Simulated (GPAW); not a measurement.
**AgBr (Fm-3m): the Br K absorption edge**

What does one-electron theory with a core hole give for the Br K edge of AgBr (Fm-3m)?

Program: GPAW 26.7.0. Level of theory: X-ray absorption from dipole matrix elements to empty bands, plane-wave PAW PBE. Results are calculated unless marked as measured.

The database entry behind the starting cell differs from later determinations by our own check (about 0.6 % short of the room-temperature cell), so it need not match the best structure at ambient conditions.

### 1. The starting structure

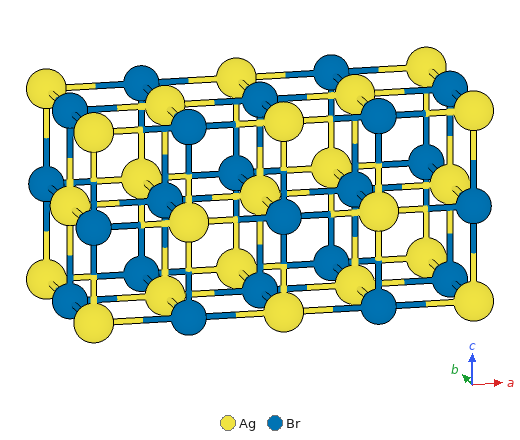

The cell as given, slightly off an axis (silver yellow, bromine blue). 2×1×1 cells are drawn. This picture shows the conventional cell, with its axes. Some periodic images of atoms are drawn too.

### 2. The field without a hole

A plain self-consistent run shows whether there is a gap, which decides the set-up of the core-hole run.

File scf.py:

```python
import numpy as np
from ase import Atoms
from ase.parallel import parprint, paropen
from gpaw import GPAW, PW, FermiDirac, Mixer, MixerDif, setup_paths
from gpaw.test import gen
setup_paths.insert(0, '.')
gen('Br', name='nch1s', xcname='PBE', corehole=(1, 0, 0), write_xml=True)
from gpaw.mpi import world
world.barrier()

atoms = Atoms('AgBr',
    cell=[[0, 2.87015, 2.87015],
     [2.87015, 0, 2.87015],
     [2.87015, 2.87015, 0]],
    scaled_positions=[[0, 0, 0],
     [0.5, 0.5, 0.5]],
    pbc=True)
atoms.calc = calc = GPAW(legacy_gpaw=True, mode=PW(430), xc='PBE', setups={1: 'nch1s'},
    kpts={'size': (8, 8, 8), 'gamma': True}, occupations=FermiDirac(0.05),
    charge=0, mixer=Mixer(0.1, 5, 50), maxiter=150,
    convergence={'density': 0.0001}, txt='scf.txt')
energy = atoms.get_potential_energy() + calc.get_reference_energy()
ef = calc.get_fermi_level()
out = dict(energy=energy, fermi=ef, forces=atoms.get_forces().tolist())
parprint(f'all-electron energy {energy:.4f} eV, Fermi level {ef:.4f} eV')
ev = np.array([[calc.get_eigenvalues(k, s) for k in range(len(calc.get_ibz_k_points()))] for s in range(calc.get_number_of_spins())])
out['homo'], out['lumo'], out['counts'] = ev[ev < ef].max(), ev[ev > ef].min(), sorted(set((ev < ef).sum((0, 2)).tolist()))
out['filled'] = (ev[:, 0] < ef).sum(1).tolist()
import json
with paropen('out.json', 'w') as f:
    json.dump(out, f)
```

Run with:

```console
$ OMP_NUM_THREADS=1 mpirun -n 4 gpaw python scf.py
```

Numbers of over 12 decimals in the logs are rounded to 6 here.

Log:

```text
Input parameters:
  convergence: {density: 0.0001}
  kpts: {gamma: True,
         size: (8, 8, 8)}
  maxiter: 150
  mixer: {backend: pulay,
          beta: 0.1,
          method: separate,
          nmaxold: 5,
          weight: 50}
  mode: {ecut: 430.0,
         name: pw}
  occupations: {fixmagmom: False,
                name: fermi-dirac,
                width: 0.05}
  setups: {1: nch1s}
  xc: PBE

Initialize ...

[... PAW data sets ...]

Reference energy: -215500.074961  # eV

Spin-paired calculation

[... convergence settings ...]
Symmetries present (total): 48
  [... symmetry matrices ...]

512 k-points: 8 x 8 x 8 Monkhorst-Pack grid + [1/16,1/16,1/16]
29 k-points in the irreducible part of the Brillouin zone
       k-points in crystal coordinates                weights
   0:     0.00000000    0.00000000    0.00000000          1/512
   1:     0.12500000    0.12500000    0.00000000          6/512
   2:     0.12500000    0.12500000    0.12500000          8/512
   3:     0.25000000    0.12500000    0.12500000         12/512
   4:     0.25000000    0.25000000    0.00000000          6/512
   5:     0.25000000    0.25000000    0.12500000         24/512
   6:     0.25000000    0.25000000    0.25000000          8/512
   7:     0.37500000    0.25000000   -0.37500000         24/512
   8:     0.37500000    0.25000000    0.12500000         24/512
   9:     0.37500000    0.25000000    0.25000000         24/512
          ...
  28:     0.50000000    0.50000000    0.50000000          4/512

Wave functions: Plane wave expansion
  Cutoff energy: 430.000 eV
  Number of coefficients (min, max): 941, 982
  Pulay-stress correction: 0.000000 eV/Ang^3 (de/decut=0.000000)
  Using FFTW library
  Wavefunction extrapolation:
    Improved wavefunction reuse through dual PAW basis

Occupation numbers: Fermi-Dirac:
  width: 0.0500  # eV

Eigensolver
   Davidson(niter=2)

Densities:
  Coarse grid: 20*20*20 grid
  Fine grid: 40*40*40 grid
  Total Charge: 0.000000

Density mixing:
  Method: separate
  Backend: pulay
  Linear mixing parameter: 0.1
  old densities: 5
  Width of damping distribution: 1.1
  Damping of long wavelength oscillations: 50

[... Hamiltonian set-up ...]
Number of atoms: 2
Number of atomic orbitals: 16
Number of bands in calculation: 16
Number of valence electrons: 24
Bands to converge: occupied

... initialized

Initializing position-dependent things.

Density initialized from atomic densities
Creating initial wave functions:
  16 bands from LCAO basis set

                Br

       Ag

Atomic positions and initial magnetic moments

Positions:
   0 Ag     0.000000    0.000000    0.000000    ( 0.0000,  0.0000,  0.0000)
   1 Br     2.870150    2.870150    2.870150    ( 0.0000,  0.0000,  0.0000)

Unit cell:
           periodic     x           y           z      points  spacing
  1. axis:    yes    0.000000    2.870150    2.870150    20     0.1657
  2. axis:    yes    2.870150    0.000000    2.870150    20     0.1657
  3. axis:    yes    2.870150    2.870150    0.000000    20     0.1657

  Lengths:   4.059005   4.059005   4.059005
  Angles:   60.000000  60.000000  60.000000

Effective grid spacing dv^(1/3) = 0.1808

iter:   1    -5.161856
iter:   2    -5.120372   -2.47  -1.63
iter:   3    -5.065307   -2.34  -1.70
iter:   4    -5.099321   -2.63  -1.94
iter:   5    -5.065131   -2.68  -2.05
iter:   6    -5.062794   -3.05  -2.67
iter:   7    -5.062363c  -4.44  -2.89
iter:   8    -5.062544c  -4.82  -3.46
iter:   9    -5.062361c  -4.89  -3.40
iter:  10    -5.062361c  -6.26  -4.48c
iter:  11    -5.062361c  -8.14c -4.80c

Converged after 11 iterations.

Dipole moment: (-0.000000, 0.000000, 0.000000) |e|*Ang

Energy contributions relative to reference atoms: (reference = -215500.074961)

Kinetic:        +12.328240
Potential:      -11.708666
External:        +0.000000
XC:              -5.709123
Entropy (-ST):   -0.000019
Local:           +0.027198
SIC:             +0.000000
--------------------------
Free energy:     -5.062371
Extrapolated:    -5.062361

Showing only first 2 kpts
 Kpt  Band  Eigenvalues  Occupancy
  0    10      2.21279    2.00000
  0    11      2.21279    2.00000
  0    12      4.82710    0.01249
  0    13     14.09629    0.00000

  1    10      2.30632    2.00000
  1    11      2.45573    2.00000
  1    12      6.01565    0.00000
  1    13     12.95627    0.00000

Fermi level: 4.57361

Gap: 0.654 eV
Transition (v -> c):
  (s=0, k=28, n=11, [0.50, 0.50, 0.50]) -> (s=0, k=0, n=12, [0.00, 0.00, 0.00])
Direct/indirect transitions are different
Direct gap: 2.614 eV
Transition at: (s=0, k=0, n=11, [0.00, 0.00, 0.00])

Forces in eV/Ang:
  0 Ag    0.00000   -0.00000   -0.00000
  1 Br    0.00000    0.00000    0.00000
Scalar-relativistic atomic PBE calculation for Br (Bromine, Z=35)
Core hole in 1s state (1s occupation: 2.0)
600 radial gridpoints.
|------------------------------------------------|
|------------------------------------------------|
[... the atom generator's iteration count ...]

Energy contributions:
-------------------------
Kinetic:    +2660.719673
XC:           -92.076357
Potential:  -5174.252914
-------------------------
Total:      -2605.609598

state      eigenvalue         ekin         rmax
-----------------------------------------------
1s^2.0 :  -489.075600   624.441945        0.028
2s^2.0 :   -63.658309   122.285581        0.159
2p^6.0 :   -56.176442   118.783820        0.127
3s^2.0 :    -8.744304    29.230806        0.484
3p^6.0 :    -6.376294    26.535940        0.481
3d^10.0:    -2.451924    21.461596        0.431
4s^2.0 :    -0.739423     4.268004        1.420
4p^5.0 :    -0.288869     2.746496        1.669
-----------------------------------------------
(units: Bohr and Hartree)

Generating PAW setup
Kinetic energy of the core from tauc = 2673.310105
Cutoffs:
rc(s)=2.100
rc(p)=2.100
rc(d)=2.100
rc(vbar)=1.890
rc(comp)=2.100
rc(nct)=2.100

Kinetic energy of the core states: 2638.451183
Charge: 0.0
Core electrons: 28.0
Valence electrons: 7.0
Pseudo-core charge: 0.341532
Shape function alpha=2.268
Pseudo-electron charge 7.967037
state    eigenvalue         norm
--------------------------------
4s(2) :    -0.739423     1.281786
*s    :     0.260577
4p(5) :    -0.288869     1.012387
*p    :     0.711131
*d    :     0.000000
--------------------------------

Diagonalizing with gridspacing h=0.050

state   all-electron     PAW
-------------------------------
4s:      -0.739423    -0.739830
4p:      -0.288869    -0.289260
*d:                    0.042394
*f:                    0.074501
-------------------------------
all-electron energy -215505.1373 eV, Fermi level 4.5736 eV
```

The job ended after 3.9 s (4 MPI ranks of Arm Neoverse V2, shared host; peak memory 0.17 GiB).

The mesh shows a gap of 0.65 eV, so the hole is first treated in a charged cell, without the excited electron.

### 3. Spectrum without a core hole, Br atom 2

This cheap baseline ignores the attraction of the hole: it shows the absorber's empty states as they are in the ground state. The data set with a hole of occupation 0 only carries the core orbital.

The absorber has 6 Ag at 2.87 Å (octahedral, site symmetry m-3m).

File xas.py:

```python
import numpy as np
from ase import Atoms
from ase.parallel import parprint, paropen
from gpaw import GPAW, PW, FermiDirac, Mixer, MixerDif, setup_paths
from gpaw.test import gen
setup_paths.insert(0, '.')
gen('Br', name='nch1s', xcname='PBE', corehole=(1, 0, 0), write_xml=True)
from gpaw.mpi import world
world.barrier()

atoms = Atoms('AgBr',
    cell=[[0, 2.87015, 2.87015],
     [2.87015, 0, 2.87015],
     [2.87015, 2.87015, 0]],
    scaled_positions=[[0, 0, 0],
     [0.5, 0.5, 0.5]],
    pbc=True)
atoms.calc = calc = GPAW(legacy_gpaw=True, mode=PW(430), xc='PBE', setups={1: 'nch1s'},
    kpts={'size': (8, 8, 8), 'gamma': True}, occupations=FermiDirac(0.02),
    charge=0, mixer=Mixer(0.1, 5, 50), maxiter=150,
    convergence={'density': 0.0001}, txt='scf.txt')
energy = atoms.get_potential_energy() + calc.get_reference_energy()
ef = calc.get_fermi_level()
out = dict(energy=energy, fermi=ef, forces=atoms.get_forces().tolist())
parprint(f'all-electron energy {energy:.4f} eV, Fermi level {ef:.4f} eV')
ev = np.array([[calc.get_eigenvalues(k, s) for k in range(len(calc.get_ibz_k_points()))] for s in range(calc.get_number_of_spins())])
out['homo'], out['lumo'], out['counts'] = ev[ev < ef].max(), ev[ev > ef].min(), sorted(set((ev < ef).sum((0, 2)).tolist()))
out['filled'] = (ev[:, 0] < ef).sum(1).tolist()

from ase.units import Ha
from gpaw.xas import dipole_matrix_elements
nb = int(calc.get_number_of_electrons() / 2) + 31
top = nb
nscf = calc.fixed_density(kpts={'size': (6, 6, 6), 'gamma': True},
    convergence={'eigenstates': 1.0}, txt='nscf.txt')
nscf.diagonalize_full_hamiltonian(nbands=nb)
cell = atoms.cell.array
ops = [cell.T @ U.T @ np.linalg.inv(cell.T) for U in nscf.wfs.kd.symmetry.op_scc]
filled = [12]  # bands filled in the ground state, by spin
E = np.arange(-25, 34, 0.1)
fwhm = np.interp(E, [4, 25], [2.52, 3.5])
Y, X, zero, highest = 0, 0, 1e9, 1e9
for spin in range(nscf.get_number_of_spins()):
    wfs = nscf.wfs
    A = dipole_matrix_elements(wfs.setups[1])
    eps = np.zeros((wfs.kd.nibzkpts, nb))
    d = np.zeros((3, A.shape[1], wfs.kd.nibzkpts, nb), complex)
    for kpt in wfs.kpt_u:
        if kpt.s == spin and 1 in kpt.P_ani:
            eps[kpt.k] = kpt.eps_n * Ha
            d[:, :, kpt.k] = (kpt.weight * wfs.nspins / 2) ** 0.5 * np.inner(A, kpt.P_ani[1])
    world.sum(eps)
    world.sum(d)
    T = np.einsum('amkn,bmkn->abkn', d, d.conj()).real
    T = sum(np.einsum('ai,ijkn,bj->abkn', R, T, R) for R in ops) / len(ops)
    empty = np.ones_like(eps, bool) & (np.arange(nb) >= filled[spin])
    zero, highest = min(zero, eps[empty].min()), min(highest, eps[:, top - 1].min())
    lines = [(eps, T, empty)] if spin == 0 else lines + [(eps, T, empty)]
for eps, T, empty in lines:
    f = np.einsum('aakn->akn', T).reshape(3, -1)
    x = eps.ravel() - zero
    w = np.interp(x, E, fwhm) / 2.35482
    g = np.exp(-0.5 * ((E[:, None] - x) / w) ** 2) / (w * (2 * np.pi) ** 0.5)
    Y = Y + (f * empty.ravel()) @ g.T
    X = X + (f * ~empty.ravel()) @ g.T
out.update(E=E.round(2).tolist(), xas=Y.tolist(), xes=X.tolist(), zero=zero, valid=highest - zero, nk=len(eps), nb=nb)
for i in range(0, len(E), 10):
    parprint(f'{E[i]:7.2f}', *(f'{v:10.3e}' for v in Y[:, i]))
import json
with paropen('out.json', 'w') as f:
    json.dump(out, f)
```

Run with:

```console
$ OMP_NUM_THREADS=1 mpirun -n 4 gpaw python xas.py
```

Log:

```text
Input parameters:
  convergence: {density: 0.0001}
  kpts: {gamma: True,
         size: (8, 8, 8)}
  maxiter: 150
  mixer: {backend: pulay,
          beta: 0.1,
          method: separate,
          nmaxold: 5,
          weight: 50}
  mode: {ecut: 430.0,
         name: pw}
  occupations: {fixmagmom: False,
                name: fermi-dirac,
                width: 0.02}
  setups: {1: nch1s}
  xc: PBE

Initialize ...

[...]
*p    :     0.711131
*d    :     0.000000
--------------------------------

Diagonalizing with gridspacing h=0.050

state   all-electron     PAW
-------------------------------
4s:      -0.739423    -0.739830
4p:      -0.288869    -0.289260
*d:                    0.042394
*f:                    0.074501
-------------------------------
all-electron energy -215505.1373 eV, Fermi level 4.5235 eV
[...]
32.00  6.570e-08  6.570e-08  6.570e-08
  33.00  7.591e-08  7.591e-08  7.591e-08
[key lines of the parts left out:]
Converged after 11 iterations.
Dipole moment: (-0.000000, 0.000000, 0.000000) |e|*Ang
Free energy:     -5.062369
Fermi level: 4.52351
```

The job ended after 12 s (4 MPI ranks; peak memory 0.27 GiB; 46 s of CPU time).

The Br K spectrum, Br atom 2, no core hole (energy from the lowest empty level; intensity scaled to a mean of 1 over the first 20 eV):

| E (eV) | intensity |
| --- | --- |
| -2.0 | 0.00 |
| -0.5 | 0.03 |
| 1.0 | 0.29 |
| 2.5 | 0.96 |
| 4.0 | 1.17 |
| 5.5 | 1.43 |
| 7.0 | 2.15 |
| 8.5 | 1.50 |
| 10.0 | 0.76 |
| 11.5 | 0.52 |
| 13.0 | 0.46 |
| 14.5 | 0.66 |
| 16.0 | 0.98 |
| 17.5 | 1.21 |
| 19.0 | 1.03 |
| 20.5 | 0.93 |
| 22.0 | 1.09 |
| 23.5 | 1.07 |
| 25.0 | 1.13 |
| 26.5 | 1.44 |
| 28.0 | 1.42 |
| 29.5 | 1.10 |
| 31.0 | 0.88 |

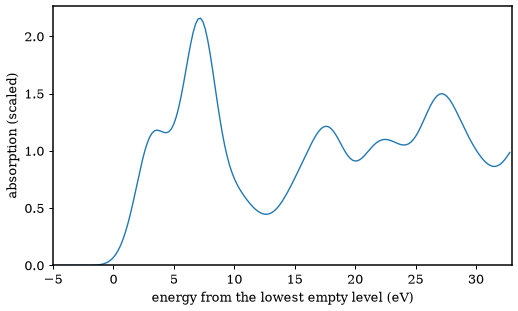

The Br K edge, Br atom 2, no core hole: main maxima at 7.2, 17.6 and 27.2 eV.

Main maxima below 30 eV (height): 7.2 eV (2.16), 17.6 eV (1.22), 22.4 eV (1.10) and 27.2 eV (1.50). A K edge sees empty p states on the absorber.

The same matrix elements for filled bands give the Br K emission of Br atom 2 (ground-state approximation; energy from the lowest empty level, largest value 1):

| E (eV) | emission |
| --- | --- |
| -24.0 | 0.00 |
| -22.5 | 0.00 |
| -21.0 | 0.00 |
| -19.5 | 0.00 |
| -18.0 | 0.00 |
| -16.5 | 0.00 |
| -15.0 | 0.00 |
| -13.5 | 0.00 |
| -12.0 | 0.00 |
| -10.5 | 0.00 |
| -9.0 | 0.00 |
| -7.5 | 0.06 |
| -6.0 | 0.53 |
| -4.5 | 1.00 |
| -3.0 | 0.81 |
| -1.5 | 0.70 |
| 0.0 | 0.25 |
| 1.5 | 0.02 |
| 3.0 | 0.00 |

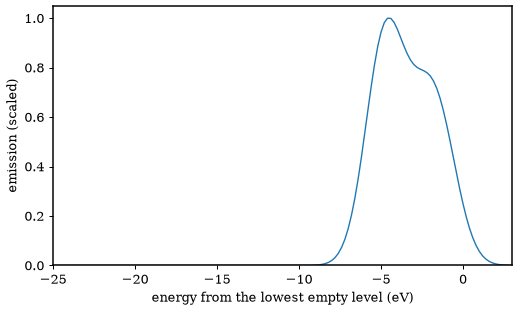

X-ray emission from the filled bands.

Emission maxima: -4.6 eV (1.00).

### 4. Reference energy of the supercell

The photon energy needs a difference of total energies, so the cell and mesh of the coming hole run are first run without a hole.

Changes to scf.py since step 2:

```diff
@@ -10,11 +10,21 @@
 
-atoms = Atoms('AgBr',
-    cell=[[0, 2.87015, 2.87015],
-     [2.87015, 0, 2.87015],
-     [2.87015, 2.87015, 0]],
+atoms = Atoms('Ag6Br6',
+    cell=[[2.87015, 5.7403, 2.87015],
+     [5.7403, -2.87015, -2.87015],
+     [-2.87015, 5.7403, -2.87015]],
     scaled_positions=[[0, 0, 0],
-     [0.5, 0.5, 0.5]],
+     [0.5, 0.33333333, 0.16666667],
+     [0, 0.66666667, 0.33333333],
+     [0, 0.33333333, 0.66666667],
+     [0.5, 0.66666667, 0.83333333],
+     [0.5, 0, 0.5],
+     [0.75, 0, 0.75],
+     [0.25, 0.33333333, 0.91666667],
+     [0.75, 0.66666667, 0.08333333],
+     [0.75, 0.33333333, 0.41666667],
+     [0.25, 0.66666667, 0.58333333],
+     [0.25, 0, 0.25]],
     pbc=True)
-atoms.calc = calc = GPAW(legacy_gpaw=True, mode=PW(430), xc='PBE', setups={1: 'nch1s'},
-    kpts={'size': (8, 8, 8), 'gamma': True}, occupations=FermiDirac(0.05),
+atoms.calc = calc = GPAW(legacy_gpaw=True, mode=PW(430), xc='PBE', setups={6: 'nch1s'},
+    kpts={'size': (3, 3, 3), 'gamma': True}, occupations=FermiDirac(0.02),
     charge=0, mixer=Mixer(0.1, 5, 50), maxiter=150,
```

Run with:

```console
$ OMP_NUM_THREADS=1 mpirun -n 4 gpaw python scf.py
```

Log:

```text
Input parameters:
  convergence: {density: 0.0001}
  kpts: {gamma: True,
         size: (3, 3, 3)}
  maxiter: 150
  mixer: {backend: pulay,
          beta: 0.1,
          method: separate,
          nmaxold: 5,
          weight: 50}
  mode: {ecut: 430.0,
         name: pw}
  occupations: {fixmagmom: False,
                name: fermi-dirac,
                width: 0.02}
  setups: {6: nch1s}
  xc: PBE

Initialize ...

[...]
4s(2) :    -0.739423     1.281786
*s    :     0.260577
4p(5) :    -0.288869     1.012387
*p    :     0.711131
*d    :     0.000000
--------------------------------

Diagonalizing with gridspacing h=0.050

state   all-electron     PAW
-------------------------------
4s:      -0.739423    -0.739830
4p:      -0.288869    -0.289260
*d:                    0.042394
*f:                    0.074501
-------------------------------
all-electron energy -1293030.8209 eV, Fermi level 4.5082 eV
[key lines of the parts left out:]
Converged after 11 iterations.
Dipole moment: (-0.000000, 0.000000, -0.000000) |e|*Ang
Free energy:    -30.375488
Fermi level: 4.50818
```

It took 31 s on 4 MPI ranks; peak memory 0.26 GiB.

Reference energy: -1293030.821 eV with the cores included.

(Continued in part 2 of 3.)

[Banner, clock and machine lines of the logs are left out without a mark of their own.]

[Logs are printed without paths, hosts, clocks, repeated set-up lines and the standing remarks that a program may print on its own settings, such as how far it seeks lower states.]

[Hosts, paths, dates, database ids (printed as entryN), source tags and the programs' standing remarks are cut or masked in the printed files.]

[Lists of maxima count a maximum above −3 eV only where it reaches 4 % of the highest in the window and stands out from its surroundings by 2 % of it (1.5 % where it reaches 55 %); shoulders and weaker maxima are passed over, and of the rest the first, up to two pre-edge ones and the few strongest are named.]
